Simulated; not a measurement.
# Charge state 0 of I_N in Li9S3N (Pm-3m), part 2 of 2

How does the lattice of Li9S3N (Pm-3m) respond to I_N at charge 0, and which states lie at the filling edge? The model is a cell of 104 host atoms with 1 N taken out and 1 I put in.

Plane-wave PAW DFT, PBEsol; relaxation and single points of a defect supercell.

So far: The structure; Relaxing the atoms, PBEsol.

## Step 2: Relaxing the atoms, PBEsol (continued)

Level of this step: plane-wave PAW DFT, PBEsol; relaxation of all atoms of a defect supercell.

Relaxation path:

| step | energy less that of the first step (eV) | largest force component (eV/Å) |
| --- | --- | --- |
| 1 | 0.0000 | 3.3654 |
| 2 | -5.4412 | 1.4521 |
| 3 | -7.5977 | 0.4015 |
| 4 | -8.1163 | 0.0606 |
| 5 | -8.1240 | 0.0168 |

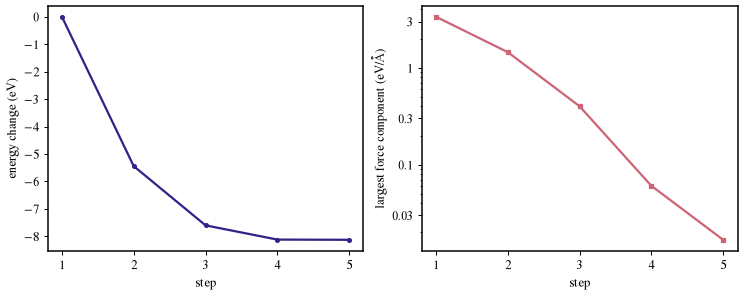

Energy and largest force along the relaxation.

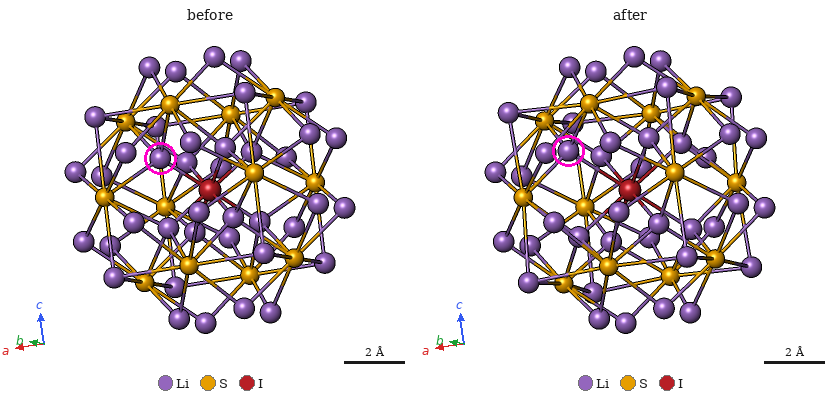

Before and after: the atoms that start within 5 Å of the centre. Li93, which moves most, is ringed if it is among them.

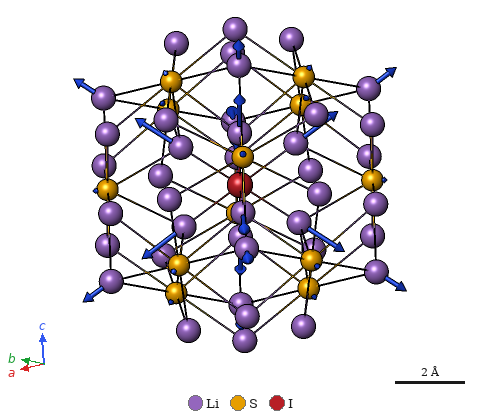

Displacements in the relaxation from the typed sites near the centre, exaggerated; the longest in the cell stands for 0.49 Å.

The atoms that moved most (Å, from the sites as typed, ahead of the random displacement):

| atom | dx | dy | dz | length |
| --- | --- | --- | --- | --- |
| Li93 | 0.284 | 0.285 | 0.283 | 0.492 |
| Li3 | -0.284 | -0.283 | -0.284 | 0.491 |
| Li87 | 0.279 | 0.277 | -0.283 | 0.485 |
| Li60 | 0.284 | -0.280 | -0.275 | 0.484 |
| Li44 | -0.283 | 0.276 | 0.279 | 0.484 |
| Li69 | 0.276 | -0.281 | 0.280 | 0.484 |
| Li19 | -0.279 | -0.278 | 0.281 | 0.483 |
| Li27 | -0.278 | 0.284 | -0.275 | 0.483 |

The largest force component ends at 0.0168 eV/Å, within the tolerance of 0.02 eV/Å. The energy fell by 8.12 eV, counted from the randomly displaced start.

Neighbours of I104 at the end:

| atom | distance (Å) |
| --- | --- |
| Li27 | 2.532 |
| Li87 | 2.533 |
| Li60 | 2.533 |
| Li69 | 2.534 |
| Li19 | 2.535 |
| Li44 | 2.535 |
| Li3 | 2.541 |
| Li93 | 2.542 |

## Step 3: Single point

Defect states can disperse in a cell of this size, so the energy is taken again at a 2×2×2 shifted mesh, on the relaxed structure. This run also reports how far each state near the gap is spread, and the spin density at the nuclei.

The sampling is now a 2×2×2 shifted mesh.

q0_M2.point/input.yaml reads:

```yaml
crystal:
  checkpoint: "../q0_M2.relax.run"
  host: checkpoint
basis:
  ecutwfc: 420
  xc_grid: 2
hamiltonian:
  xc: pbesol
kpoints:
  mp_grid: { grid: [2, 2, 2], shift: [0.5, 0.5, 0.5] }
magnetization:
  spin_polarized: true
  initial_magnetization: 2
  spin_locking: { lock_magnetization: hard }
scf:
  occupations: { method: fermi_dirac, width: 0.01 }
  max_iter: 100
output:
  forces: true
  eigenvalues: true
  charged_corrections:
    epsilon: 4.54
    static_epsilon: 11.18
    defect_position: [0.5, 0.5, 0.5]
  eigenstates: { localisation: true }
  populations: true
  efg: {}
  band_densities: [{ bands: [v1, v1] }, { bands: [c1, c1] }]
  write_density: true
  write_potential: true
  volumetric_format: npy
checkpoint:
  read: "../q0_M2.relax.run"
  write: "../q0_M2.point.run"
  compress: false
  write_wavefunctions: false
  write_every: 100000
```

Launch:

```
$ dft run input.yaml --threads 4 --pin off --max-ram 7536MiB --backend cpu --events-out ev --progress --plain --runs-dir out
```

Numbers of over 12 decimals in the logs are rounded to 6 here.

The log of the run:

```text
[...]
crystal.checkpoint: the structure is that of <dir>, a `relax` run, at its step 5: its result, under pbesol at a charge of 0 e; 104 atoms read, 0 with a starting moment; crystal.structure_sha256 for this input is
I: output.efg is read without spin–orbit coupling, which moves field gradients at and beside such atoms by some per cent and up to a factor of two; PAW files take it under magnetization.noncollinear and magnetization.spin_orbit
[...]
Crystal: 104 atoms, lattice volume = 1298.402 Å³
Basis set: ecut = 420 eV, 25413 PW (Γ), exchange–correlation on 150×150×150 points (8 copies of the dense FFT grid, shifted against one another)
Bands: 311, of which v1, the nominal top of the filled ones, is band 206 counted from 1 (205 counted from 0)
Symmetry: 1 space group operations
[...]
k-points: 4 of 8 (time reversal used)
[...]
Stability of the state it starts from, as read at its close in the collinear treatment: not read negative (Ritz values of 1 − χ₀K, real part plus size of imaginary part, from 1.0 to 1.3, by its mixing steps under no symmetry); [...]
Starting moments: Σ|m| = 2 μB on 104 of 104 sites; this step starts from the density that it was given
[...]
iter 1 solved again at ethr=2.91e-7 eV; its pass at ethr=3.10e-3 eV (dr2=1.20e-3 eV) is discarded
[...]
SCF iter   7: F=-46042.007072 eV  HF=-46042.007072 eV  |F-HF|=1.11e-9  |Δ(HF+E_count)|=   1.19e-8  Δρ=1.81e-7 (↑1.57e-7 ↓1.81e-7)  dr2=5.66e-10  dr2_m=2.14e-10  M=2.000 μB ∫|m|=2.224 μB  ethr=1.57e-12  ⟨swp⟩=6.5  Hψ=9540  notcnv=0
SCF 1 converged in 7 iterations: F = -46042.007072 eV  dr2 = 5.66e-10
[...]
SCF converged after 7 iterations
[...]
Magnetization: 2.0000 μB (207.0000 up, 205.0000 down)
Absolute magnetization: 2.2254 μB (∫|ρ↑−ρ↓|, with the PAW one-centre terms)
[...]
Per-site moments (μB) at R_I (Å): [(0.00383884, 0.840226), (0.00291595, 0.826338), (0.00693188, 0.972720), [... 101 left out ...]
Free energy (F): -46042.007072 eV
[...]
Internal energy: -46042.006374 eV  (E = F + TS)
E sigma→0 (E₀):  -46042.006723 eV
Entropy (-TS):   -0.000698 eV (-0.007 meV/atom)
Fermi energy:    6.781030 (↑ 6.781084, ↓ 5.389955) eV
[...]
--- Forces (eV/Å), atoms counted from 1 ---
  atom   1  Li    -0.00559191     0.01059768    -0.00897114
  atom   2  Li    -0.01564942    -0.01514375    -0.01470331
  atom   3  Li     0.01858798     0.01671064     0.01406717
  [... 15 atoms left out ...]
  atom  19  Li    -0.00820400    -0.01006276    -0.00581908
  [... 3 atoms left out ...]
  atom  23  S      0.00388275     0.00639214     0.00421826
  [... 3 atoms left out ...]
  atom  27  Li    -0.00941155    -0.00451813    -0.01367807
  [... 16 atoms left out ...]
  atom  44  Li     0.00834413     0.00869769     0.00867918
  [... 15 atoms left out ...]
  atom  60  Li    -0.00726386    -0.00885344    -0.01391996
  [... 8 atoms left out ...]
  atom  69  Li     0.00853091     0.00578697     0.00624795
  [... 17 atoms left out ...]
  atom  87  Li     0.00863805     0.01019487     0.00330082
  [... 5 atoms left out ...]
  atom  93  Li    -0.01802316    -0.01878871    -0.01960661
  [... 10 atoms left out ...]
  atom 104  I     -0.00221654    -0.00108120     0.01145680
  max |Σ_I F_I| component: 4.64e-7 eV/Å
--- PAW observables at the nuclei: V_zz in 10²¹ V/m², potentials from the cell's mean, atoms counted from 1 ---
  [... 4 lines on atoms farther from the defect left out ...]
  atom   3  Li V_zz =    +0.249022   η = 0.0009   by run symmetry: allowed
            electrostatic potential = -165.556097 V   contact ρ = 93.100710 e/Å³   contact ρ_s (e/Å³): all electrons -0.000825, valence -0.000533
  [... 30 lines on atoms farther from the defect left out ...]
  atom  19  Li V_zz =    +0.246285   η = 0.0041   by run symmetry: allowed
[...]
atom  23  S  V_zz =    +2.936963   η = 0.1987   by run symmetry: allowed
[...]
atom  27  Li V_zz =    +0.246496   η = 0.0075   by run symmetry: allowed
[...]
atom  44  Li V_zz =    +0.246528   η = 0.0049   by run symmetry: allowed
[...]
atom  60  Li V_zz =    +0.246784   η = 0.0091   by run symmetry: allowed
[...]
atom  69  Li V_zz =    +0.246588   η = 0.0063   by run symmetry: allowed
[...]
atom  87  Li V_zz =    +0.246886   η = 0.0058   by run symmetry: allowed
[...]
atom  93  Li V_zz =    +0.249213   η = 0.0026   by run symmetry: allowed
[...]
atom 104  I  V_zz =    -0.062534   η = 0.5711   by run symmetry: allowed
[...]
--- Band table (eV; the first three rows and the last of 8) ---
[...]
[... further k-points left out ...]
--- Löwdin populations: 104 sites ---
  site symbol       q [e]    m [muB]
     0     Li      2.3626     0.0079
     1     Li      2.3607     0.0059
     2     Li      2.3653     0.0083
  [... 15 atoms left out ...]
    18     Li      2.3651     0.0083
  [... 3 atoms left out ...]
    22      S      7.0812    -0.0020
  [... 3 atoms left out ...]
    26     Li      2.3651     0.0083
  [... 16 atoms left out ...]
    43     Li      2.3651     0.0083
  [... 15 atoms left out ...]
    59     Li      2.3651     0.0083
  [... 8 atoms left out ...]
    68     Li      2.3651     0.0083
  [... 17 atoms left out ...]
    86     Li      2.3651     0.0083
  [... 5 atoms left out ...]
    92     Li      2.3653     0.0083
  [... 10 atoms left out ...]
   103      I     17.3926    -0.0065
  spilling = 0.018897 (of n_electrons = 412.000000)
--- Band densities, each state counted as filled ---
  window                                       electrons  max residual (eV)  cut levels
  bands: [v1, v1]                    1.000000 + 1.000000             1.2e-4           4
  bands: [c1, c1]                    1.000000 + 1.000000             2.8e-4           8
```

The job ended after 4.1 min (4 threads of Intel Xeon Platinum 8223CL at 3.00GHz (Skylake/Cascade Lake), shared host; peak memory 5.3 GiB).

Reading the cycles: dr2 is the Hartree energy of the density residual (eV), the measure of convergence; HF is the Harris–Foulkes estimate of the energy, which meets the free energy F at convergence.

Under PBEsol at a 2×2×2 shifted mesh the largest force component on this structure is 0.02 eV/Å.

States next to the filling edge at the first k-point, on the run's own zero (eigenstates.tsv). The participation number counts the atoms that a state is spread over, of 104; bands count from 0.

| spin | band | energy (eV) | occupation | participation | largest share on | share |
| --- | --- | --- | --- | --- | --- | --- |
| down | 199 | 3.743 | 1.00 | 17.7 | N52 | 0.12 |
| down | 200 | 3.799 | 1.00 | 18.3 | N39 | 0.11 |
| down | 201 | 3.811 | 1.00 | 13.3 | N39 | 0.16 |
| down | 202 | 3.812 | 1.00 | 13.2 | N65 | 0.18 |
| down | 203 | 3.894 | 1.00 | 17.0 | N91 | 0.15 |
| down | 204 | 3.894 | 1.00 | 16.6 | N78 | 0.16 |
| down | 205 | 6.879 | 0.00 | 43.4 | Li33 | 0.04 |
| down | 206 | 6.939 | 0.00 | 88.1 | I104 | 0.02 |
| down | 207 | 6.939 | 0.00 | 88.1 | I104 | 0.02 |
| down | 208 | 7.626 | 0.00 | 45.0 | Li98 | 0.07 |
| down | 209 | 7.719 | 0.00 | 75.4 | Li59 | 0.04 |
| up | 201 | 3.807 | 1.00 | 13.4 | N39 | 0.16 |
| up | 202 | 3.808 | 1.00 | 13.3 | N65 | 0.18 |
| up | 203 | 3.890 | 1.00 | 17.3 | N91 | 0.14 |
| up | 204 | 3.890 | 1.00 | 17.0 | N78 | 0.15 |
| up | 205 | 6.721 | 1.00 | 85.2 | I104 | 0.03 |
| up | 206 | 6.721 | 1.00 | 85.3 | I104 | 0.03 |
| up | 207 | 6.834 | 0.01 | 45.5 | Li33 | 0.04 |
| up | 208 | 7.587 | 0.00 | 93.2 | I104 | 0.02 |
| up | 209 | 7.588 | 0.00 | 93.4 | I104 | 0.02 |
| up | 210 | 7.591 | 0.00 | 58.4 | Li98 | 0.05 |
| up | 211 | 7.758 | 0.00 | 91.9 | Li98 | 0.02 |

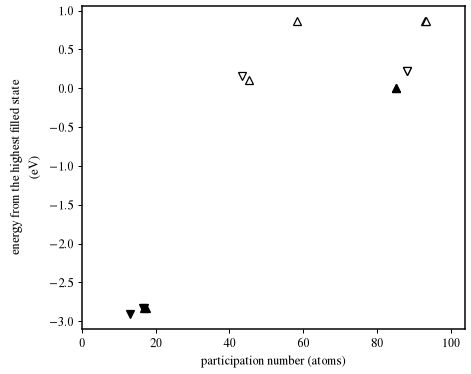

States next to the filling edge at the first k-point: energy against spread. Filled marks are occupied, open marks empty; triangles up and down are the spins.

Under PBEsol at the first k-point of a 2×2×2 shifted mesh, the highest filled state is spin up, spread over 85 of 104 atoms, and the lowest empty one, 0.11 eV above it, is spin up, spread over 45 of 104 atoms.

Löwdin populations of the atoms near the centre, and their excess over far atoms of the same element, which can also hold differences between inequivalent host sites (the log counts sites from 0):

| atom | distance from the centre (Å) | electrons | excess |
| --- | --- | --- | --- |
| I104 | 0.00 | 17.393 | - |
| Li19 | 2.53 | 2.365 | 0.005 |
| Li69 | 2.53 | 2.365 | 0.005 |
| Li44 | 2.53 | 2.365 | 0.005 |
| Li27 | 2.53 | 2.365 | 0.005 |
| Li60 | 2.53 | 2.365 | 0.005 |
| Li87 | 2.54 | 2.365 | 0.005 |
| Li3 | 2.54 | 2.365 | 0.005 |

The atoms' spheres hold 0.24 of the 2 μB, none over 0.02 μB.

Contact couplings A = (2/3) μ0 ge μB gN μN ρs / (2S h), for each element's most abundant magnetic isotope:

| atom | isotope | distance from the centre (Å) | contact spin density (e/Å³) | A (MHz) |
| --- | --- | --- | --- | --- |
| I104 | 127I | 0.00 | -0.526 | -35.1 |
| S63 | 33S | 3.92 | 0.477 | 12.1 |
| S76 | 33S | 3.92 | 0.476 | 12.1 |
| S89 | 33S | 3.92 | 0.476 | 12.1 |
| S102 | 33S | 3.92 | 0.475 | 12.1 |
| S38 | 33S | 3.92 | 0.475 | 12.1 |
| S103 | 33S | 3.92 | 0.474 | 12.1 |
| S75 | 33S | 3.92 | 0.474 | 12.1 |
| S90 | 33S | 3.92 | 0.474 | 12.1 |
| S51 | 33S | 3.92 | 0.474 | 12.1 |

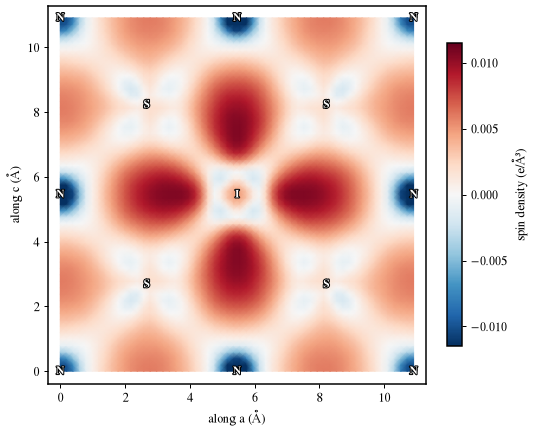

Spin density in the ac plane at fractional y = 0.500, through the centre, with atoms of S and N and I within 0.45 Å of it.

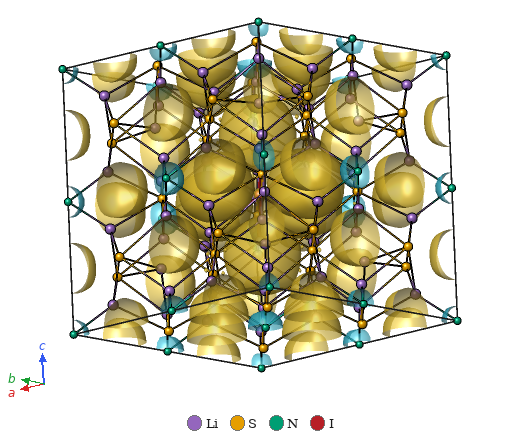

Surfaces of spin density = ±0.0034 e/Å³, which hold about 50 % of the integral of its size. The two colours are the two signs.

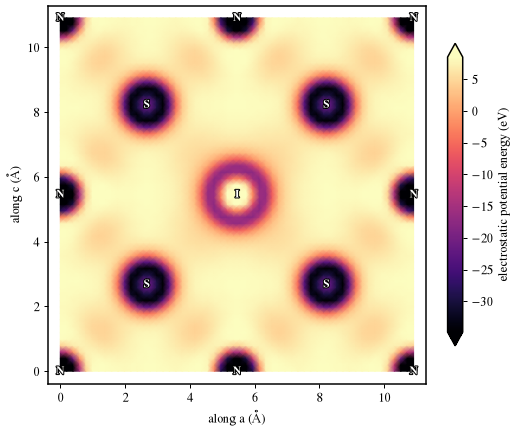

Electrostatic potential energy in the ac plane at fractional y = 0.500, through the centre, with atoms of S and N and I within 0.45 Å of it. With pseudopotentials it is smooth inside the atoms' cores, unlike the true potential.

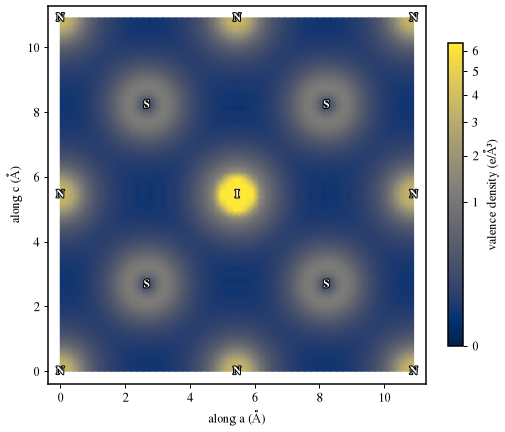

Valence density in the ac plane at fractional y = 0.500, through the centre, with atoms of S and N and I within 0.45 Å of it. It is the smooth field of the valence electrons, not physical close to the nuclei. The colour scale is stretched toward low values.

From the caveats of place-levels on the PBEsol run of this state at a 2×2×2 shifted mesh, each cut to its opening words:

- charge 0 (2 μB): a band-filling correction moves a carrier to the host's band edge, which changes its energy by -0.187 eV
- charge 0 (2 μB): its displacements don't fall off away from the defect: farther atoms stand 0.049 Å off the host's places

## Step 4: What came out

```yaml
charge: 0
total_moment: 2.00 μB, locked in the input
energy_gained_in_the_first_finished_relaxation_of_this_state_as_set_up: 8.12 eV, from the randomly displaced start
largest_displacement_from_the_ideal_sites: 0.49 Å
neighbours_of_i104: Li 2.53, Li 2.53, Li 2.53, Li 2.53, Li 2.53, Li 2.54, Li 2.54, Li 2.54 Å
move_of_i104_off_its_site: 0.00 Å
highest_filled_state_at_the_first_k_point: spin up, spread over 85 of 104 atoms
lowest_empty_state_at_the_first_k_point: 0.11 eV above it, spin up, spread over 45 of 104 atoms
```

At charge 0 the cell relaxes by 8.12 eV from its start (a figure that depends in part on that start) in its first finished relaxation; after the last one (PBEsol) atoms stand up to 0.49 Å from the ideal sites; at the first k-point the highest filled state is spread over 85 of 104 atoms and the lowest empty one lies 0.11 eV above it. place-levels (PBEsol) holds charge 0 at 2 μB (lowest) and 0 μB (0.03 eV over the lowest), and puts (+1/0) at 2.45 eV (with band filling) above the valence top, with a gap of 2.37 eV. The energy fell by 8.124 eV from the randomly displaced start; against the sites as typed, Li93 ends farthest off, by 0.49 Å. Under PBEsol at a 2×2×2 shifted mesh, the place-levels run that reads this state adds a band-filling term of -0.19 eV, which it does where it finds carriers beyond a band edge of the host. Under PBEsol the spin or a carrier reads as spread out; as far as it is, those hyperfine couplings shrink as the cell grows and aren't those of a centre alone. What this leaves open: PBEsol makes the gap too small and tends to spread out bound carriers; spin–orbit coupling, which can matter with heavy atoms, is left out.

[Logs are printed without paths, hosts, clocks, repeated set-up lines and the standing remarks that a program may print on its own settings, such as how far it seeks lower states.]

[Hosts, paths, dates, database ids (printed as entryN), source tags and the programs' standing remarks are cut or masked in the printed files.]

[A defect's name tells the site on which it was built; relaxed atoms can leave that site.]

[For some hosts the program warned that the k-mesh of the response run may be too coarse for force constants and the static dielectric constant; such warnings are not shown here.]
